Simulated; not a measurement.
# MgTe: a strain scan

Method: DFT PBEsol, scalar-relativistic, plane waves, PAW.

## (1) The structure to begin with

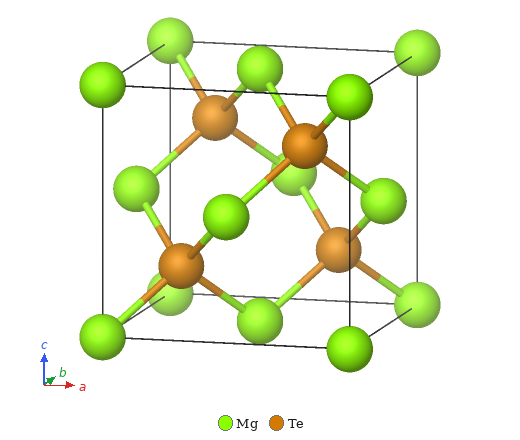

Start, viewed slightly off an axis; magnesium green, tellurium orange. Atoms on the faces are drawn again on the opposite ones. The cell drawn here is the conventional one, which holds 4 of the cells typed in the input.

Structure file:

```cif
data_structure
_symmetry_space_group_name_H-M 'P 1'
_symmetry_Int_Tables_number 1
_cell_length_a 4.5707
_cell_length_b 4.5707
_cell_length_c 4.5707
_cell_angle_alpha 60.000
_cell_angle_beta 60.000
_cell_angle_gamma 60.000
_cell_volume 67.52
loop_
_atom_site_label
_atom_site_type_symbol
_atom_site_fract_x
_atom_site_fract_y
_atom_site_fract_z
_atom_site_occupancy
Mg1 Mg 0.00000 0.00000 0.00000 1
Te1 Te 0.75000 0.75000 0.75000 1
```

It goes back to a database entry, which need not be the stable form.

No relaxation comes first: the listed cell is the starting point.

## (2) The undisturbed cell

input.yaml

```yaml
crystal:
  lattice:
    - [0.0, 3.2319988239, 3.2319988239]
    - [3.2319988239, 0.0, 3.2319988239]
    - [3.2319988239, 3.2319988239, 0.0]
  atoms:
    - { symbol: Mg, position: [0.0, 0.0, 0.0] }
    - { symbol: Te, position: [0.75, 0.75, 0.75] }
basis:
  ecutwfc: 420
kpoints:
  mp_grid: { grid: [8, 8, 8] }
hamiltonian:
  xc: pbesol
scf:
  occupations: { method: gaussian, width: 0.05 }
output:
  forces: true
  stress: true
  eigenvalues: true
```

Run with:

```console
> dft run input.yaml --threads 1 --pin off --max-ram 1228MiB --backend cpu --events-out ev --progress --plain --runs-dir out
```

What time and memory should one allow on 1 thread of an x86-64 CPU, shared host?

About 4.1 s, with a peak of 0.44 GiB.
